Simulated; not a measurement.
# Charge state +1 of Na_i (void) in MgF2 (P4_2/mnm), part 2 of 2

Aim: the structure, spin and electronic states of Na_i (void) in MgF2 (P4_2/mnm) with charge +1. The model is a cell of 72 host atoms with 1 Na put in.

Plane-wave PAW DFT, PBEsol; relaxation and single points of a defect supercell at fixed charge in a uniform background.

So far: Set-up; Relaxation, PBEsol.

## 3. Levels and charges at this geometry

Level of this step: plane-wave PAW DFT, PBEsol; single point of a charged defect supercell on the structure relaxed with PBEsol; PAW set soft_1.

The relaxed structure is kept and the sampling changed to a 2×2×2 shifted mesh. This run also reports how far each state near the gap is spread.

The sampling is now a 2×2×2 shifted mesh.

Input file qp1.point/input.yaml:

```yaml
crystal:
  checkpoint: "../qp1.relax.run"
  host: checkpoint
total_charge: 1
basis:
  ecutwfc: 420
  xc_grid: 2
hamiltonian:
  xc: pbesol
  pseudopotentials: { kind: paw, paw: { folder: soft_1 }, xc_functional: pbe }
kpoints:
  mp_grid: { grid: [2, 2, 2], shift: [0.5, 0.5, 0.5] }
scf:
  occupations: { method: fermi_dirac, width: 0.01 }
  max_iter: 80
output:
  forces: true
  eigenvalues: true
  charged_corrections:
    epsilon: [2.03, 2.03, 2.06]
    static_epsilon: [5.73, 5.73, 4.84]
    defect_position: [0.0, 0.25, 0.25]
  eigenstates: { localisation: true }
  populations: true
  band_densities: [{ bands: [v1, v1] }, { bands: [c1, c1] }]
  write_density: true
  write_potential: true
  volumetric_format: npy
  elf: true
checkpoint:
  read: "../qp1.relax.run"
  write: "../qp1.point.run"
  compress: false
  write_wavefunctions: false
  write_every: 100000
```

On the command line:

```console
$ dft run input.yaml --threads 4 --pin off --max-ram 7536MiB --backend cpu --events-out ev --progress --plain --runs-dir out
```

Numbers of over 12 decimals in the logs are rounded to 6 here.

What it wrote:

```text
[...]
Warning: the atoms were moved onto the symmetric positions of the space group found under crystal.symmetry.tolerance 1.0e-5 (fractional; [...]
Warning: checkpoint.read: the run can stay near the saved state's solution: 51 site(s) moved relative to the saved geometry (max |Δs| = 4.834e-6 fractional); [...]
crystal.checkpoint: the structure is that of <dir>, a `relax` run, at its step 8: its result, under pbesol at a charge of 1 e; 73 atoms read, 0 with a starting moment; crystal.structure_sha256 for this input is
[...]
Crystal: 73 atoms, lattice volume = 791.292 Å³
Basis set: ecut = 420 eV, 15483 PW (Γ), exchange–correlation on 128×128×128 points (8 copies of the dense FFT grid, shifted against one another)
Bands: 365, of which v1, the nominal top of the filled ones, is band 292 counted from 1 (291 counted from 0)
Symmetry: 2 space group operations
[...]
k-points: 2 of 8 (time reversal used)
[...]
SCF iter   3: F=-85912.974960 eV  HF=-85912.974960 eV  |F-HF|=1.83e-9  |Δ(HF+E_count)|=   2.49e-7  Δρ=2.34e-6  dr2=1.95e-8  ethr=1.57e-11  ⟨swp⟩=5.0  Hψ=4258  notcnv=0
SCF 1 converged in 3 iterations: F = -85912.974960 eV  dr2 = 1.95e-8
[...]
SCF converged after 3 iterations
Free energy (F): -85912.974960 eV
[...]
Internal energy: -85912.974960 eV  (E = F + TS)
E sigma→0 (E₀):  -85912.974960 eV
Fermi energy:    6.061122 eV
[...]
--- Forces (eV/Å), atoms counted from 1 ---
  atom   1  Mg    -0.00187043    -0.00027841     0.00066530
  atom   2  Mg    -0.00050657    -0.00080059    -0.00027304
  [... 3 atoms left out ...]
  atom   6  F     -0.00295884    -0.00271290     0.00101260
  [... 1 atom left out ...]
  atom   8  Mg    -0.00007340    -0.00050823    -0.00066112
  [... 2 atoms left out ...]
  atom  11  F     -0.00101163    -0.00066422    -0.00044953
  atom  12  F      0.00200528     0.00245260     0.00145968
  [... 13 atoms left out ...]
  atom  26  Mg     0.00007340     0.00050823    -0.00066112
  [... 10 atoms left out ...]
  atom  37  Mg     0.00187043     0.00027841     0.00066530
  [... 2 atoms left out ...]
  atom  40  F      0.00295884     0.00271290     0.00101260
  [... 4 atoms left out ...]
  atom  45  F      0.00101163     0.00066422    -0.00044953
  [... 27 atoms left out ...]
  atom  73  Na     0.00000000     0.00000000     0.00749849
  max |Σ_I F_I| component: 4.72e-5 eV/Å
[...]
F Makov-Payne    = n/a  (the rows are of the electrons' constant alone; dft place-levels tells what screens the charge)
[...]
--- Band table (eV) ---
[...]
--- Löwdin populations: 73 sites ---
  site symbol       q [e]
     0     Mg      8.3416
     1     Mg      8.3410
  [... 3 atoms left out ...]
     5      F      7.7608
  [... 1 atom left out ...]
     7     Mg      8.3427
  [... 2 atoms left out ...]
    10      F      7.7580
    11      F      7.7609
  [... 13 atoms left out ...]
    25     Mg      8.3427
  [... 10 atoms left out ...]
    36     Mg      8.3416
  [... 2 atoms left out ...]
    39      F      7.7608
  [... 4 atoms left out ...]
    44      F      7.7580
  [... 27 atoms left out ...]
    72     Na      8.2505
  spilling = 0.004245 (of n_electrons = 584.000000)
--- Band densities, each state counted as filled ---
  window                                       electrons  max residual (eV)  cut levels
  bands: [v1, v1]                               2.000000             1.4e-9           0
  bands: [c1, c1]                               2.000000             1.8e-5           0
```

The job ended after 48 s (4 threads of Arm Neoverse V1, shared host; peak memory 2.8 GiB; 3.1 min of CPU time).

Reading the cycles: dr2 is the Hartree energy of the density residual (eV), the measure of convergence; HF is the Harris–Foulkes estimate of the energy, which meets the free energy F at convergence.

Under PBEsol at a 2×2×2 shifted mesh the largest force component on this structure is 0.01 eV/Å.

From eigenstates.tsv, first k-point; energies on the run's zero. The participation number counts the atoms that a state is spread over, of 73; bands count from 0.

```
spin  band  energy (eV)  occupation  participation  largest share on  share
both   286        2.015        2.00           15.5               F54   0.16
both   287        2.043        2.00           32.9               F33   0.06
both   288        2.097        2.00           22.9               F22   0.08
both   289        2.114        2.00           17.8               F72   0.11
both   290        2.143        2.00           24.5               F54   0.08
both   291        2.319        2.00           31.4               F34   0.06
both   292        9.803        0.00           68.9               F46   0.02
both   293       10.995        0.00           59.0               F12   0.03
both   294       11.088        0.00           58.5               F30   0.03
both   295       11.140        0.00           62.5               F51   0.03
both   296       12.048        0.00           57.4               F12   0.03
```

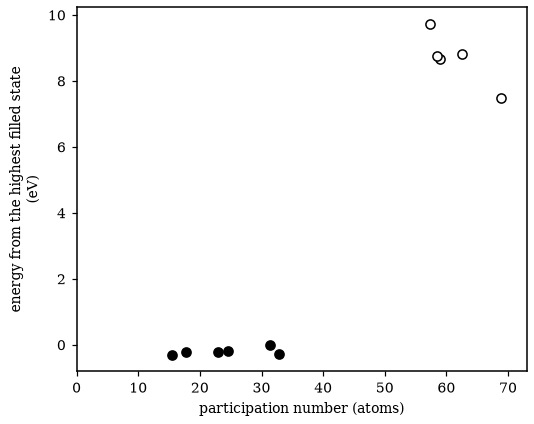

States next to the filling edge at the first k-point: energy against spread. Filled marks are occupied, open marks empty.

Under PBEsol at the first k-point of a 2×2×2 shifted mesh, the highest filled state is spread over 31 of 73 atoms, and the lowest empty one, 7.48 eV above it, is spread over 69 of 73 atoms.

Valence electrons by atom (Löwdin), nearest atoms first, with the excess over far atoms of the same element, which can also hold differences between inequivalent host sites (the log counts sites from 0):

```csv
atom,distance from the centre (Å),electrons,excess
Na73,0.74,8.251,-
F6,1.77,7.761,-0.014
F40,1.78,7.761,-0.014
F45,2.14,7.758,-0.017
F11,2.15,7.758,-0.017
Mg37,2.58,8.342,0.000
Mg1,2.59,8.342,0.000
Mg26,2.70,8.343,0.001
```

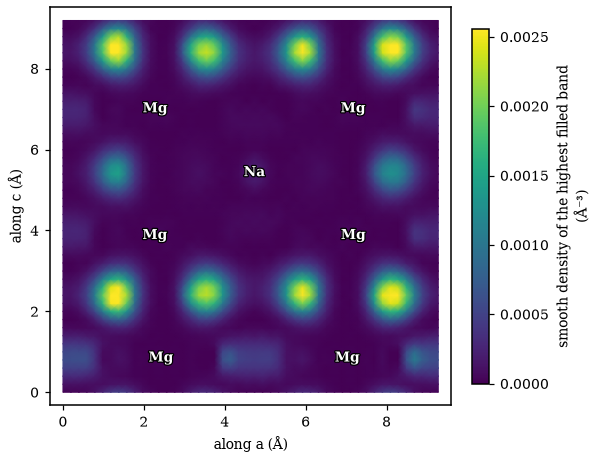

Smooth density of the highest filled band in the ac plane at fractional y = 0.250, through the centre, with atoms of Mg and Na within 0.45 Å of it.

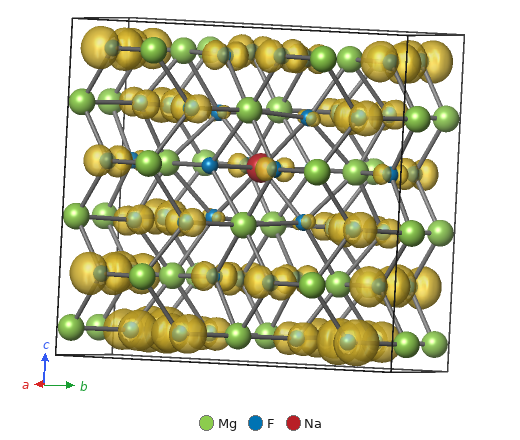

Surface of smooth density of the highest filled band = 0.012 Å⁻³, which holds about 70 % of the integral of its size.

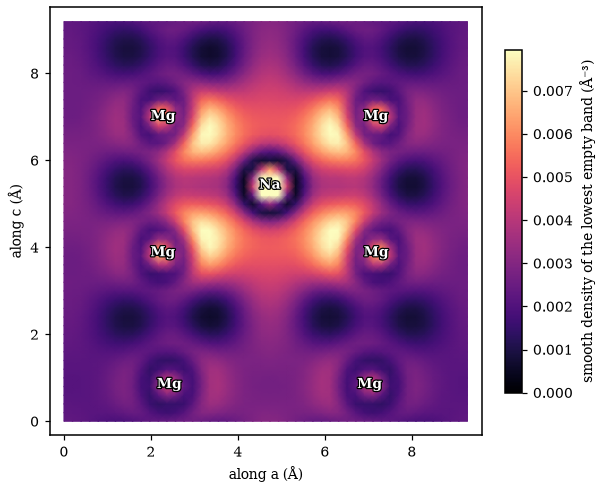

Smooth density of the lowest empty band in the ac plane at fractional y = 0.250, through the centre, with atoms of Mg and Na within 0.45 Å of it.

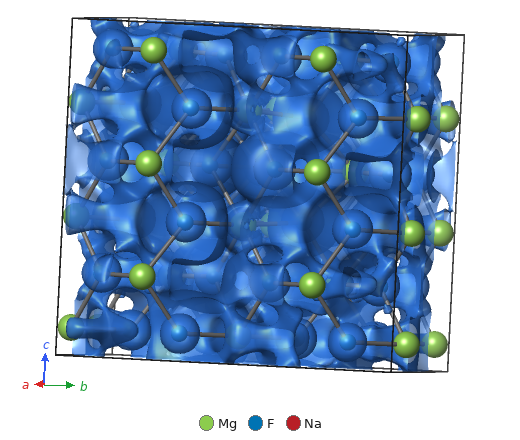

Surface of smooth density of the lowest empty band = 0.0023 Å⁻³, which holds about 70 % of the integral of its size.

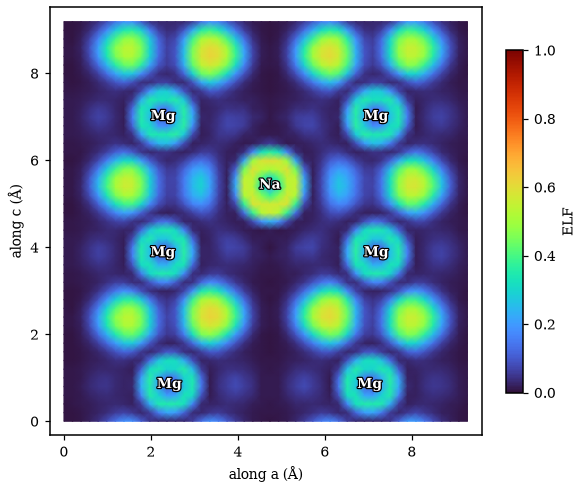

ELF in the ac plane at fractional y = 0.250, through the centre, with atoms of Mg and Na within 0.45 Å of it. It is the smooth field of the valence electrons, not physical close to the nuclei.

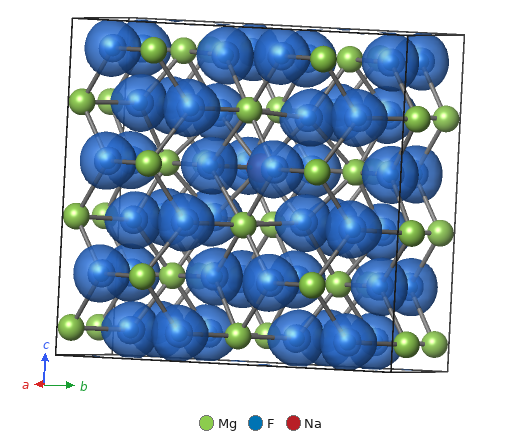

Surface of ELF = 0.75.

From the caveats of place-levels on the PBEsol run of this state at a 2×2×2 shifted mesh, each cut to its opening words:

- charge +1: it parts from the run at its places by a charge that spreads by about 3.3 Å along one vector (1.6 Å or more is wide), by its potential at epsilon [2.03, 2.03, [...]
- charge +1: its displacements don't fall off away from the defect: farther atoms stand 0.038 Å off the host's places

## 4. Outcome

| Item | Value |
| --- | --- |
| charge | +1 |
| total moment | none, the run has no spin polarisation |
| energy gained in the first finished relaxation of this state as set up | 3.47 eV, from the start as set up |
| largest displacement from the places given at the start | 0.74 Å |
| neighbours of Na73 | F 2.01, F 2.01, F 2.16, F 2.16, F 2.17, F 2.17 Å |
| highest filled state at the first k-point | spread over 31 of 73 atoms |
| lowest empty state at the first k-point | 7.48 eV above it, spread over 69 of 73 atoms |

**Reading.** At charge +1 the cell relaxes by 3.47 eV from its start (a figure that depends in part on that start) in its first finished relaxation; after the last one (PBEsol) atoms stand up to 0.74 Å from the places given at the start; at the first k-point the highest filled state is spread over 31 of 73 atoms and the lowest empty one lies 7.48 eV above it. place-levels (PBEsol) holds charge +1 at 0 μB, and puts (+1/0) at 6.94 eV (with band filling) above the valence top, with a gap of 6.89 eV. The energy fell by 3.473 eV from the randomly displaced start; against the sites as typed, Na73 ends farthest off, by 0.74 Å, once the mean shift is taken out. Na73 ends 0.74 Å from where it was put, so the defect's name tells the start alone. Against a neutral run at the same places, place-levels reads the difference in charge as wide (3.29 Å where it is widest against the cell, wide from 1.61 Å); the carrier so read can be that of either run. Limits: PBEsol makes the gap too small and tends to spread out bound carriers.

[Logs are printed without paths, hosts, clocks, repeated set-up lines and the standing remarks that a program may print on its own settings, such as how far it seeks lower states.]

[Hosts, paths, dates, database ids (printed as entryN), source tags and the programs' standing remarks are cut or masked in the printed files.]

[A defect's name tells the site on which it was built; relaxed atoms can leave that site.]

[For some hosts the program warned that the k-mesh of the response run may be too coarse for force constants and the static dielectric constant; such warnings are not shown here.]
